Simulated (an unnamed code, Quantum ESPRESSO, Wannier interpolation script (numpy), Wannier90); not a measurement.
# Fe4N: cost and accuracy of the Hall conductivities, part 3 of 3

Aim: repeat the whole chain for Fe4N with tighter settings, and see what each step buys.

unnamed code; PBE, plane waves, spinors with spin–orbit coupling; Wannier interpolation.

So far. Step 8 (Self-consistent run, the unnamed code): The run ends ferromagnetic, in the typed pattern. Step 8 (Self-consistent run, the unnamed code): Against the run before, the free energy moves by -140 meV an atom.

### 10. Interpolation on dense meshes

Level of this step: Wannier interpolation of PBE plane-wave DFT on spinors with spin-orbit coupling, norm-conserving fully relativistic potentials; rigid bands, intrinsic parts; majority spin along the axis (Wannier interpolation script (numpy)).

The script again builds its own model from the overlaps and sums it.

berry.in

```
seed = w
model = projections
fermi_energy = 19.10621
temperature = 300
threads = 16
electrons = 37
moments = -0.000 0.000 1.980  0.000 0.000 1.979  0.000 0.000 1.980  0.000 0.000 2.833  -0.000 0.000 0.802
meshes = 25 25 25  55 55 55  85 85 85
reduce_mesh = true
outer_window = 0.54 66.91
frozen_window = 0.54 23.11
subspace_iterations = 15
spread_steps = 150
start = atomic
broadening = 0.2
plane = -0.0 -0.5 -0.5  0 1 0  0 0 1
plane_points = 61
node_window = 0.2
node_mesh = 10
tight_binding_limit = true
bands_file = bands.tsv
path = 0 0 0  0 0.5 0  0.5 0.5 0  0 0 0  0.5 0.5 0.5  0 0.5 0
check_window = 1.5
```

On the command line:

```console
$ python berry.py berry.in
```

What it wrote:

```text
Wannier interpolation of Berry-phase quantities

 bands 178, functions 80, k-points 125 (5 5 5), neighbours 6
 states in the outer window: 138 to 145; frozen: 49 to 51
 subspace: Omega_I = 44.5897 A^2 after 15 iterations; least singular value of the projections 6.70e-02; spread descent 31 steps; share on the trial orbitals 0.9922
 total spread 73.3383 A^2
   n      centre (A)                     spread (A^2)
   1    0.0000    1.8368    1.8368     1.4448
   2    0.0000    1.8368    1.8368     1.4600
   3    1.8368    1.8368    0.0000     1.4451
   4    1.8368    1.8368    0.0000     1.4604
   5    1.8368    0.0000    1.8368     1.4448
   6    1.8368    0.0000    1.8368     1.4600
[...]
sums are averaged over 16 operations of the point group (8 with time reversal)
 Fermi level of the model for 37 electrons at 300 K: 19.1128 eV (+7 meV from the typed one)

 bands on the path within 1.5 eV of the Fermi level: miss against the run's own, r.m.s. 2.8 meV, largest 32 meV (2421 levels)
 model ready after 95 s

 anomalous Hall conductivity at the Fermi level (S/cm)
   mesh            T = 0: yz          zx          xy    |  T: yz          zx          xy       seconds   points summed
   25   25   25          0.0         0.0     -1070.5  |         0.0         0.0     -1221.5      27.4     15625
   55   55   55          0.0         0.0     -1263.3  |         0.0         0.0     -1405.7      27.2     15750
   85   85   85          0.0         0.0     -1208.9  |         0.0         0.0     -1307.5      85.7     50625
 mesh 25 25 25: spin Hall z:xy x:yz y:zx      69.5    -113.9    -145.1; orbital    2372.0    2391.2    2461.6; Nernst   0.000   0.000  -0.225
 mesh 55 55 55: spin Hall z:xy x:yz y:zx      93.2    -131.3    -116.0; orbital    2386.9    2411.0    2464.0; Nernst   0.000   0.000   0.954
 mesh 85 85 85: spin Hall z:xy x:yz y:zx      79.6    -127.0    -114.8; orbital    2380.9    2404.9    2455.7; Nernst   0.000   0.000   0.453
 without the off-diagonal position elements, mesh 55 55 55, at T:         0.0         0.0     -1405.8
 largest part removed by the averaging on the shifted mesh 25 25 25 (noise of model and mesh): ahc 37, shc 43, ohc 41

 at the Fermi level, T = 300 K: states below 37.000, density of states 7.562 /eV a cell
 anomalous Nernst conductivity yz zx xy (A/(m K)):     0.000     0.000     0.453
 plasma energies xx yy zz (eV):    4.258    4.258    4.270
 spin moment of the model (muB):    0.000    0.000    9.059
 orbital moment about the atoms (muB):   0.0000   0.0000   0.2651
 spin Hall conductivity ((hbar/e) S/cm); rows current, columns field
   x         0.0        0.0        0.0
             0.0        0.0     -127.0
             0.0      114.8        0.0
   y         0.0        0.0      127.0
             0.0        0.0        0.0
          -114.8        0.0        0.0
   z         0.0       79.6        0.0
           -79.6        0.0        0.0
             0.0        0.0        0.0
 orbital (atom-centred) Hall conductivity ((hbar/e) S/cm); rows current, columns field
   x         0.0        0.0        0.0
             0.0        0.0     2404.9
             0.0    -2455.7        0.0
   y         0.0        0.0    -2404.9
             0.0        0.0        0.0
          2455.7        0.0        0.0
   z         0.0     2380.9        0.0
         -2380.9        0.0        0.0
             0.0        0.0        0.0
[...]
curvature map on 61 x 61 points: largest |Omega| x y z (A^2)        0.0    48551.1    63343.7

 touching points of neighbouring bands within 0.2 eV: 40 found (59 s; the search isn't exhaustive)
    k (fractional)              lower band  E-EF (eV)  Chern number
   0.0000   0.0000   0.0167       38       0.117 line or unresolved
   0.2244   0.2244   0.2165       36       0.034 line or unresolved
  -0.1860   0.1928   0.2253       36       0.027 line or unresolved
   0.1928  -0.1860   0.2253       36       0.027 line or unresolved
  -0.1752  -0.3976   0.0000       38       0.075 line or unresolved
  -0.3976  -0.1752   0.0000       38       0.075 line or unresolved
  -0.1928  -0.1860   0.2253       36       0.027 line or unresolved
  -0.0001  -0.0001   0.2454       38       0.135 line or unresolved
   0.2761   0.0000   0.3285       38       0.028 line or unresolved
   0.0000   0.2761   0.3285       38       0.028 line or unresolved
  -0.2892  -0.2873   0.0000       37      -0.039 line or unresolved
  -0.1835   0.0000  -0.2837       37      -0.162       -1
   0.0000  -0.1835  -0.2837       37      -0.162       -1
   0.1574   0.1867   0.1936       37       0.029 line or unresolved
   0.1867   0.1574   0.1936       37       0.029 line or unresolved
   0.2051   0.3927  -0.3684       38       0.157 line or unresolved
   0.3927   0.2051  -0.3684       38       0.157 line or unresolved
   0.0000   0.0000  -0.0167       38       0.117 line or unresolved
  -0.3090  -0.3090   0.0342       36      -0.060 line or unresolved
   0.0002  -0.0002  -0.2454       38       0.135 line or unresolved
  -0.2149   0.0000  -0.2309       37      -0.115 line or unresolved
   0.0000  -0.2149  -0.2309       37      -0.115 line or unresolved
  -0.3646   0.3646   0.1943       38       0.190 line or unresolved
   0.3646  -0.3646   0.1943       38       0.190 line or unresolved
  -0.3557   0.1958   0.3702       38       0.190 line or unresolved
   0.1958  -0.3557   0.3702       38       0.190 line or unresolved
   0.2871   0.1497  -0.1932       37       0.026 line or unresolved
   0.1497   0.2871  -0.1932       37       0.026 line or unresolved
   0.1835   0.0000   0.2837       37      -0.162       +1
   0.0000   0.1835   0.2837       37      -0.162       +1
  -0.5000   0.3233  -0.2726       36      -0.199 line or unresolved
   0.3233  -0.5000  -0.2726       36      -0.199 line or unresolved
   0.1506   0.2785   0.1156       37      -0.017 line or unresolved
   0.2785   0.1506   0.1156       37      -0.017 line or unresolved
  -0.1114   0.3001  -0.2406       37       0.026 line or unresolved
   0.3001  -0.1114  -0.2406       37       0.026 line or unresolved
   0.1497  -0.2871   0.1932       37       0.026 line or unresolved
  -0.2871   0.1497   0.1932       37       0.026 line or unresolved
   0.1561   0.0000   0.1604       38       0.124 line or unresolved
   0.0000   0.1561   0.1604       38       0.124 line or unresolved

 done after 364 s
```

Wall time 6.1 min (16 threads of Arm Neoverse V2, shared host); peak memory 2.2 GiB.

The model follows the run's bands within 1.5 eV of the Fermi energy to 2.8 meV r.m.s. and 32 meV at worst, inside the 50 and 400 meV that were set as limits.

On the meshes from coarse to fine the Hall conductivity along the spin axis at 300 K reads -1221, -1406 and -1308 S/cm. The last step changes it by about 8 %.

On the meshes from coarse to fine the spin Hall component z:xy at 300 K reads 70, 93 and 80 (hbar/e) S/cm. The last step changes it by about 17 %, so the sum is not converged.

### 11. Side by side

| run | Hall conductivity along the spin axis (S/cm) | spin Hall conductivity ((hbar/e) S/cm) | miss along the path near the Fermi energy, r.m.s. (eV) |
| --- | --- | --- | --- |
| 860 eV, SCF 5×5×5, Wannier 3×3×3 | -1551 | 8 | 0.0256 |
| 980 eV, SCF 6×6×6, Wannier 4×4×4 | -1349 | -4 | 0.00464 |
| 1220 eV, SCF 7×7×7, Wannier 5×5×5 | -1308 | 80 | 0.00282 |

The runs together. Table of anomalous Hall conductivity by shift of the Fermi energy, zero at the neutral filling:

| shift of the Fermi energy (eV) | 860 eV, SCF 5×5×5, Wannier 3×3×3 (S/cm) | 980 eV, SCF 6×6×6, Wannier 4×4×4 (S/cm) | 1220 eV, SCF 7×7×7, Wannier 5×5×5 (S/cm) |
| --- | --- | --- | --- |
| -1.4 | -1090 | -1020 | -1174 |
| -1.2 | -95.2 | -78.6 | -169 |
| -1.0 | -432 | -132 | 100 |
| -0.8 | -686 | -523 | -762 |
| -0.6 | -188 | -557 | -558 |
| -0.4 | -222 | -313 | -423 |
| -0.2 | -1147 | -968 | -1031 |
| 0.0 | -1551 | -1349 | -1308 |
| 0.2 | -861 | -994 | -894 |
| 0.4 | -456 | -597 | -644 |
| 0.6 | -770 | -826 | -804 |
| 0.8 | -685 | -581 | -578 |
| 1.0 | -117 | -522 | -303 |
| 1.2 | -446 | -191 | -445 |
| 1.4 | -369 | -931 | -462 |

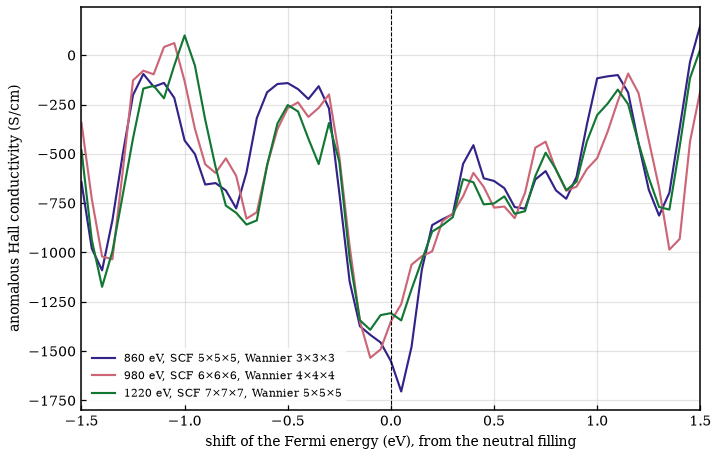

Anomalous Hall conductivity, plotted against shift of the Fermi energy.

### 12. Results

```
Hall conductivity along the spin axis, 860 eV, SCF 5×5×5, Wannier 3×3×3  : -1551 S/cm
Hall conductivity along the spin axis, 980 eV, SCF 6×6×6, Wannier 4×4×4  : -1349 S/cm
Hall conductivity along the spin axis, 1220 eV, SCF 7×7×7, Wannier 5×5×5 : -1308 S/cm
```

From the first to the last of the runs compared the Hall conductivity along the spin axis goes from -1551 to -1308 S/cm; the last two runs differ by about 41, less than the last mesh step of their own sums (98), so at the Fermi energy no effect of these settings is shown. In doubt for 860 eV, SCF 5×5×5, Wannier 3×3×3: the spin Hall value (on the coarsest mesh the averaging over the point group removed a part that isn't small against it). In doubt for 980 eV, SCF 6×6×6, Wannier 4×4×4: the spin Hall value (on the coarsest mesh the averaging over the point group removed a part that isn't small against it). In doubt for 1220 eV, SCF 7×7×7, Wannier 5×5×5: the spin Hall value (not converged in the mesh). The key l_leaves_out is set in some of the runs alone, so the orbital Hall values in their logs rest on different operators. The spin Hall value goes 8? → -4? → 80? (? marks a value in doubt). Some of the Wannier steps also ran the program's own minimisation, which isn't used in the sums. Even the last cutoff lies under the one recommended for the potentials. The net moment goes 9.07 → 9.29 → 8.97 μB, and the miss along the path 26 → 4.6 → 2.8 meV. Only the intrinsic part is computed; wherever there are carriers, scattering adds side-jump and skew parts of either sign. The typed magnetic state was kept; it was not shown to be the lowest, and a real sample may order otherwise. The cell comes from a database of computed structures and need not be a phase that has been made.

[Logs and program files are shortened in this print: banners, set-up blocks, solver, clock and traceback lines can be left out without a mark of their own.]

[Logs are printed without paths, hosts, clocks, repeated set-up lines and the standing remarks that a program may print on its own settings, such as how far it seeks lower states.]

[Hosts, paths, dates, database ids (printed as entryN), source tags and the programs' standing remarks are cut or masked in the printed files.]

[Where a cell is said to come from a database of computed structures, the database is the Materials Project.]

[Lattice constants of own cells that a recipe calls measured were typed without a cited source.]

[This study's Quantum ESPRESSO runs used version 7.5.]
